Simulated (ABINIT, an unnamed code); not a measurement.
# A GW chain in ABINIT: SrCd2P2 (P-3m1)

Aim: the G0W0 gap of SrCd2P2 (P-3m1) on LDA, step by step.

Method: LDA and many-body steps on it, plane waves, in ABINIT 10.8.3.

## Step 1: The starting structure

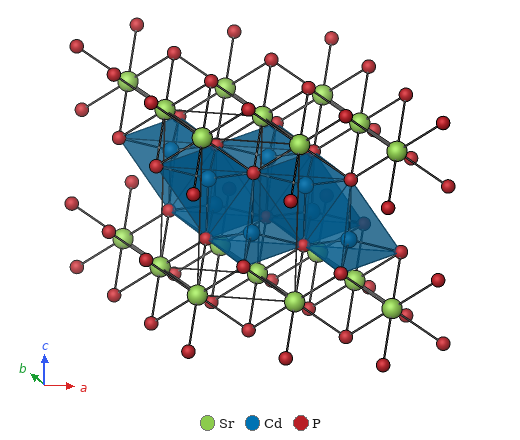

The starting structure, seen slightly off an axis (strontium green, cadmium blue, phosphorus red). 2×2×1 cells are drawn. Some periodic images of atoms are drawn too.

The cell and positions are those that the Materials Project relaxed with its own functionals (PBE, PBE+U or r2SCAN), kept fixed.

## Step 2: Ground state

This step: ABINIT 10.8.3; DFT, LDA, plane waves, norm-conserving pseudopotentials.

The ground-state density comes first.

File run.abi:

```
acell 3*1.0 Angstrom
rprim 
  4.359522220972 0.000000000007 0.000000000000
  -2.179761110492 3.775456991721 0.000000000000
  0.000000000000 0.000000000000 7.311534070000
ntypat 3
znucl 38 48 15
natom 5
typat 1 2 2 3 3
xred 
  0.000000000000 0.000000000000 0.000000000000
  0.333333333333 0.666666666667 0.634871280000
  0.666666666667 0.333333333333 0.365128720000
  0.666666666667 0.333333333333 0.745674790000
  0.333333333333 0.666666666667 0.254325210000
pp_dirpath "pseudos"
pseudos "Sr.upf, Cd.upf, P.upf"
ecut 47
ngkpt 3 3 2
nshiftk 1
shiftk 0 0 0
kptopt 1
chksymbreak 0
nband 36
occopt 1
tolvrs 1e-08
nstep 60
prtwf 0
optforces 0
optstress 0
indata_prefix "in"
outdata_prefix "out"
tmpdata_prefix "tmp"
```

Command:

```bash
OMP_NUM_THREADS=1 mpirun -n 6 abinit run.abi > log
```

Numbers of over 12 decimals in the logs are rounded to 6 here.

Output:

```text
.Version 10.8.3 of ABINIT. v10.8.2 released Aug 2026.

 Symmetries : space group P-3 m 1 (#164); Bravais hP (primitive hexag.)
================================================================================
 Values of the parameters that define the memory need of the present run
     intxc =       0    ionmov =       0      iscf =       7    lmnmax =       6
     lnmax =       6     mgfft =      90  mpssoang =       3    mqgrid =    4265
     natom =       5  nloc_mem =       1    nspden =       1   nspinor =       1
    nsppol =       1      nsym =      12    n1xccc =    2501    ntypat =       3
    occopt =       1   xclevel =       1
-    mband =          36        mffmem =           1         mkmem =           1
       mpw =       12520          nfft =      262440          nkpt =           6
================================================================================
  Rough estimation (10% accuracy) of disk space for files :
================================================================================

--------------------------------------------------------------------------------
------------- Echo of variables that govern the present computation ------------
--------------------------------------------------------------------------------
 -outvars: echo values of preprocessed input variables --------
            acell      1.8897261259E+00  1.8897261259E+00  1.8897261259E+00 Bohr

      chksymbreak           0
             ecut      4.70000000E+01 Hartree
-          fftalg         312

              ixc       -1012
              kpt      0.00000000E+00  0.00000000E+00  0.00000000E+00
                       3.33333333E-01  0.00000000E+00  0.00000000E+00
                       3.33333333E-01  3.33333333E-01  0.00000000E+00
                       0.00000000E+00  0.00000000E+00  5.00000000E-01
                       3.33333333E-01  0.00000000E+00  5.00000000E-01
                       3.33333333E-01  3.33333333E-01  5.00000000E-01
         kptrlatt        3    0    0      0    3    0      0    0    2
          kptrlen      2.47149091E+01
P           mkmem           1
            natom           5
            nband          36
            ngfft          54      54      90
             nkpt           6
            nstep          60
             nsym          12
           ntypat           3
              occ      2.000000  2.000000  2.000000  2.000000  2.000000  2.000000
                       2.000000  2.000000  2.000000  2.000000  2.000000  2.000000
                       2.000000  2.000000  2.000000  2.000000  2.000000  2.000000
                       2.000000  2.000000  2.000000  2.000000  2.000000  2.000000
                       2.000000  2.000000  2.000000  2.000000  2.000000  2.000000
                       0.000000  0.000000  0.000000  0.000000  0.000000  0.000000
        optforces           0
        optstress           0
            prtwf           0
            rprim      4.3595222210E+00  7.0000000000E-12  0.0000000000E+00
                      -2.1797611105E+00  3.7754569917E+00  0.0000000000E+00
                       0.0000000000E+00  0.0000000000E+00  7.3115340700E+00
          spgroup         164

           tolvrs      1.00000000E-08

             xred      0.0000000000E+00  0.0000000000E+00  0.0000000000E+00
                       3.3333333333E-01  6.6666666667E-01  6.3487128000E-01
                       6.6666666667E-01  3.3333333333E-01  3.6512872000E-01
                       6.6666666667E-01  3.3333333333E-01  7.4567479000E-01
[...]
znucl       38.00000   48.00000   15.00000

================================================================================

 chkinp: Checking input parameters for consistency.

================================================================================
== DATASET  1 ==================================================================
-   mpi_nproc: 6, omp_nthreads: 1 (-1 if OMP is not activated)

--- !DatasetInfo
iteration_state: {dtset: 1, }
dimensions: {natom: 5, nkpt: 6, mband: 36, nsppol: 1, nspinor: 1, nspden: 1, mpw: 12520, }
cutoff_energies: {ecut:  47.0, pawecutdg:  -1.0, }
electrons: {nelect:   6.00000000E+01, charge:   0.00000000E+00, occopt:   1.00000000E+00, tsmear:   1.00000000E-02, }

 Real(R)+Recip(G) space primitive vectors, cartesian coordinates (Bohr,Bohr^-1):
 R(1)=  8.2383030  0.0000000  0.0000000  G(1)=  0.1213842  0.0700812  0.0000000
 R(2)= -4.1191515  7.1345797  0.0000000  G(2)=  0.0000000  0.1401624  0.0000000
 R(3)=  0.0000000  0.0000000 13.8167970  G(3)=  0.0000000  0.0000000  0.0723757
 Unit cell volume ucvol=  8.1210752E+02 bohr^3
 Angles (23,13,12)=  9.00000000E+01  9.00000000E+01  1.20000000E+02 degrees

 getcut: wavevector=  0.0000  0.0000  0.0000  ngfft=  54  54  90
         ecut(hartree)=     47.000   => boxcut(ratio)=   2.11067

--- Pseudopotential description ------------------------------------------------
- Sr Generated using ONCVPSP code by D. R. Hamann
- 38.00000  10.00000  180309                  znucl, zion, pspdat
12 -1012 2 -1 1812                            pspcod,pspxc,lmax,lloc,mmax
     nproj     2     2     2
  pspatm : epsatm=   12.22067766
         --- l  ekb(1:nproj) -->
[...]
pspatm: atomic psp has been read  and splines computed

- Cd Generated using ONCVPSP code by D. R. Hamann
- 48.00000  20.00000  180309                  znucl, zion, pspdat
12 -1012 2 -1 1336                            pspcod,pspxc,lmax,lloc,mmax
     nproj     2     2     2
  pspatm : epsatm=   23.37058476
         --- l  ekb(1:nproj) -->
[...]
pspatm: atomic psp has been read  and splines computed

- P Generated using ONCVPSP code by D. R. Hamann
- 15.00000   5.00000  180309                  znucl, zion, pspdat
12 -1012 2 -1 1298                            pspcod,pspxc,lmax,lloc,mmax
     nproj     2     2     2
  pspatm : epsatm=    7.03163270
         --- l  ekb(1:nproj) -->
[...]
pspatm: atomic psp has been read  and splines computed

   4.38150675E+03                                ecore*ucvol(ha*bohr**3)
--------------------------------------------------------------------------------

_setup2: Arith. and geom. avg. npw (full set) are   12497.389   12497.330

================================================================================

--- !BeginCycle
iteration_state: {dtset: 1, }
solver: {iscf: 7, nstep: 60, nline: 4, wfoptalg: 0, }
tolerances: {tolvrs: 1.00E-08, }

     iter   Etot(hartree)      deltaE(h)  residm     vres2
 ETOT  1  -376.78179933300    -3.768E+02 3.286E+00 2.537E+05
 ETOT  2  -382.74124907160    -5.959E+00 1.168E+00 2.790E+05
 ETOT  3  -396.17901381418    -1.344E+01 3.012E-01 4.964E+04
 ETOT  4  -397.96616986234    -1.787E+00 5.383E-02 2.012E+04
 ETOT  5  -398.41458377545    -4.484E-01 1.838E-02 9.082E+03
 ETOT  6  -398.69466226211    -2.801E-01 1.357E-02 3.303E+03
 ETOT  7  -398.78535995885    -9.070E-02 1.277E-02 1.449E+03
 ETOT  8  -398.84702363321    -6.166E-02 4.348E-03 1.267E+02
 ETOT  9  -398.84496932377     2.054E-03 5.705E-03 1.599E+02
 ETOT 10  -398.85233528071    -7.366E-03 6.958E-04 1.607E-01
 ETOT 11  -398.85236480636    -2.953E-05 2.056E-03 2.410E-03
 ETOT 12  -398.85236513989    -3.335E-07 1.850E-03 5.953E-04
 ETOT 13  -398.85236517158    -3.170E-08 8.061E-03 3.182E-05
 ETOT 14  -398.85236517263    -1.042E-09 7.540E-04 7.269E-06
 ETOT 15  -398.85236517304    -4.143E-10 9.995E-04 3.050E-08
 ETOT 16  -398.85236517306    -2.001E-11 2.196E-04 1.151E-09

 At SCF step   16       vres2   =  1.15E-09 < tolvrs=  1.00E-08 =>converged.

--- !ResultsGS
iteration_state: {dtset: 1, }
comment   : Summary of ground state results
lattice_vectors:
- [  8.2383030,   0.0000000,   0.0000000, ]
- [ -4.1191515,   7.1345797,   0.0000000, ]
- [  0.0000000,   0.0000000,  13.8167970, ]
lattice_lengths: [   8.23830,    8.23830,   13.81680, ]
lattice_angles: [ 90.000,  90.000, 120.000, ] # degrees, (23, 13, 12)
lattice_volume:   8.1210752E+02
convergence: {deltae: -2.001E-11, res2:  1.151E-09, residm:  2.196E-04, diffor:  0.000E+00, }
etotal    :  -3.98852365E+02
entropy   :   0.00000000E+00
fermie    :   2.49746082E-01
cartesian_stress_tensor: null
pressure_GPa: null
xred      :
- [  0.0000E+00,   0.0000E+00,   0.0000E+00, Sr]
- [  3.3333E-01,   6.6667E-01,   6.3487E-01, Cd]
- [  6.6667E-01,   3.3333E-01,   3.6513E-01, Cd]
- [  6.6667E-01,   3.3333E-01,   7.4567E-01,  P]
- [  3.3333E-01,   6.6667E-01,   2.5433E-01,  P]
cartesian_forces: null
force_length_stats: {min: null, max: null, mean: null, }

 Integrated electronic density in atomic spheres:
 ------------------------------------------------
 Atom  Sphere_radius  Integrated_density
[...]
================================================================================

 ----iterations are completed or convergence reached----

 Mean square residual over all n,k,spin=   12.007E-07; max=  21.961E-05
 reduced coordinates (array xred) for    5 atoms
       0.000000000000      0.000000000000      0.000000000000
       0.333333333333      0.666666666667      0.634871280000
       0.666666666667      0.333333333333      0.365128720000
       0.666666666667      0.333333333333      0.745674790000
       0.333333333333      0.666666666667      0.254325210000
 rms dE/dt=  0.0000E+00; max dE/dt=  0.0000E+00; dE/dt below (all hartree)
    1       0.000000000000      0.000000000000      0.000000000000
    2       0.000000000000      0.000000000000      0.000000000000
    3       0.000000000000      0.000000000000      0.000000000000
    4       0.000000000000      0.000000000000      0.000000000000
    5       0.000000000000      0.000000000000      0.000000000000

 cartesian coordinates (angstrom) at end:
    1      0.000000     0.000000     0.000000
    2     -4e-12     2.516971     4.641883
    3      2.179761     1.258486     2.669651
    4      2.179761     1.258486     5.452027
    5     -4e-12     2.516971     1.859507
 length scales=  1.889726125908  1.889726125908  1.889726125908 bohr
              =  1.000000000000  1.000000000000  1.000000000000 angstroms
 prteigrs : about to open file out_EIG
 Fermi (or HOMO) energy (hartree) =   0.24975   Average Vxc (hartree)=  -0.37536
 Eigenvalues (hartree) for nkpt=   6  k points:
 kpt#   1, nband= 36, wtk=  0.05556, kpt=  0.0000  0.0000  0.0000 (reduced coord)
  -3.51158   -3.51155   -2.08432   -2.08406   -2.08358   -2.08358   -2.08337   -2.08337
  -1.03679   -0.38147   -0.37507   -0.37507   -0.14788   -0.12817   -0.07492   -0.07492
  -0.07422   -0.07422   -0.06193   -0.06193   -0.05710   -0.05074   -0.05074   -0.04446
   0.07811    0.20777    0.20777    0.24583    0.24975    0.24975    0.26845    0.27636
   0.33603    0.35495    0.35495    0.39455
 prteigrs : prtvol=0 or 1, do not print more k-points.

--- !EnergyTerms
iteration_state     : {dtset: 1, }
comment             : Components of total free energy in Hartree
kinetic             :  1.36759791681883E+02
hartree             :  1.43420228268502E+02
xc                  : -6.05690726640575E+01
Ewald energy        : -2.09811556846452E+02
psp_core            :  5.39522986213755E+00
local_psp           : -4.28996064827936E+02
non_local_psp       :  1.49490793528632E+01
total_energy        : -3.98852365173060E+02
total_energy_eV     : -1.08533257638472E+04
band_energy         : -4.31758550159200E+01

== END DATASET(S) ==============================================================
================================================================================

 -outvars: echo values of variables after computation  --------
           etotal     -3.9885236517E+02
            nband          36
             nkpt           6
          spgroup         164
 [... the other variables as echoed above ...]

 Calculation completed.
```

Elapsed: 39 s, on 6 MPI ranks of Intel Xeon at 2.60GHz (Ice Lake), shared host; peak memory 0.84 GiB; 3.9 min of CPU time.

This step gave:

```yaml
total_energy: -10853.3258 eV
gap: 0.5089 eV
k_of_the_valence_top: 0, 0, 0
k_of_the_conduction_bottom: 0, 0, 0
least_direct_gap: 0.5089 eV
```

The gap is direct, at Γ.

[end of part 1 of 3]

[Paths, hosts, dates, memory and timing lines, banners, echoed tables and standing remarks are left out of the program output.]

[Logs are printed without paths, hosts, clocks, repeated set-up lines and the standing remarks that a program may print on its own settings, such as how far it seeks lower states.]

[Runs of the session that timed out or met a known fault of the program may be left out.]

[Hosts, paths, dates, database ids (printed as entryN), source tags and the programs' standing remarks are cut or masked in the printed files.]

[G0W0 gaps are taken among the corrected bands and points alone; a level outside them can change the order at an edge.]

[Where the unnamed code stands beside ABINIT at settings called matched, ABINIT's density can come from a denser mesh and the files from another edition; pairs whose starting gaps differed by over 0.03 eV were left out, so agreement reads better than it is.]
